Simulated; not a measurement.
# Valence spectra of TaGa₃ from ultraviolet to X-rays

TaGa₃ in the tetragonal space group I4/mmm; a = 3.790 Å and c = 8.940 Å. An r²SCAN calculation by the program (a plane-wave cutoff of 500 eV and 12 × 12 × 12 k-points); the density of states was taken on 18 × 18 × 18 k-points. Each shell's density of states is weighted with its atomic cross section and broadened (Gaussian of 0.6 eV, Lorentzian of 0.2 eV growing by 0.03 eV per eV of depth).

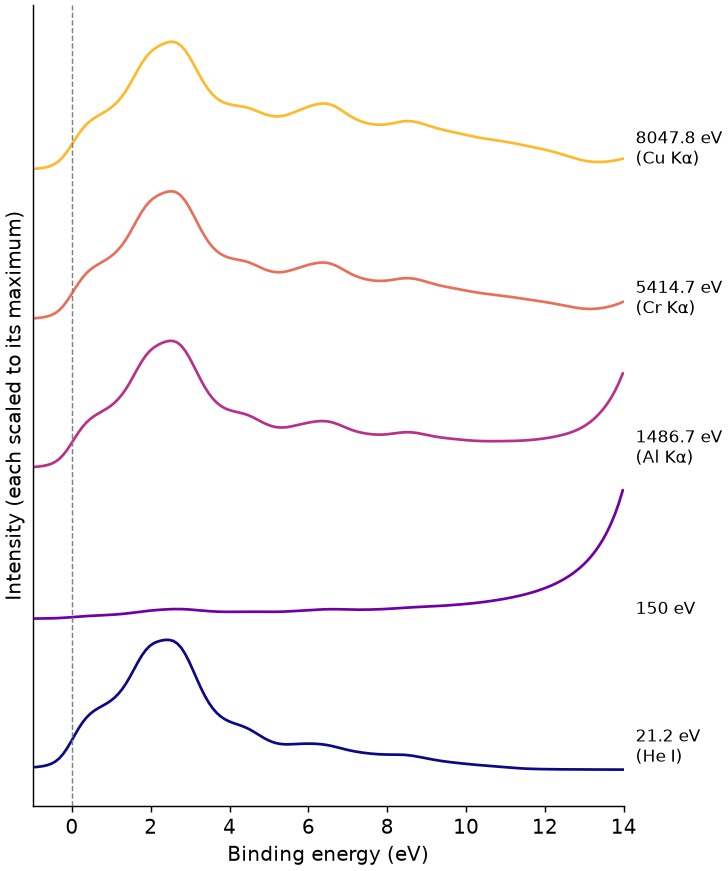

Shares of the plotted intensity:

| photon energy | Ta 5d (%) | Ga 3d (%) | Ga 4s (%) | Ga 4p (%) |
| --- | --- | --- | --- | --- |
| 21.2 eV (He I) | 91 | 0 | 0 | 8 |
| 150 eV | 4 | 86 | 6 | 4 |
| 1486.7 eV (Al Kα) | 48 | 23 | 16 | 12 |
| 5414.7 eV (Cr Kα) | 53 | 5 | 30 | 9 |
| 8047.8 eV (Cu Kα) | 49 | 3 | 36 | 8 |

Ga 4s gives 0 % of the plotted intensity at 21.2 eV and 36 % at 8047.8 eV. The share of Ta 5d dips to 4 % at 150 eV, near the Cooper minimum of this shell. Another strong line lies outside the plot: Ga 3d at 15.9 eV (with 150, 1486.7, 5414.7 and 8047.8 eV photons). Measured levels of such inner shells lie deeper. With the lifetime broadening chosen here, its tail reaches into the plot and counts in the shares.

Kohn–Sham levels stand in for ionisation energies here, which is an approximation. The run has no spin–orbit coupling, which matters for Ta.

Run time: 54 s on 4 threads of Intel Xeon Platinum 8259CL at 2.50GHz (Skylake/Cascade Lake), shared host (SCF, states at listed k-points, bands and DOS, r2SCAN, TaGa3, 4 atoms, k-mesh 12×12×12, cutoff 500 eV, dense mesh 18×18×18).
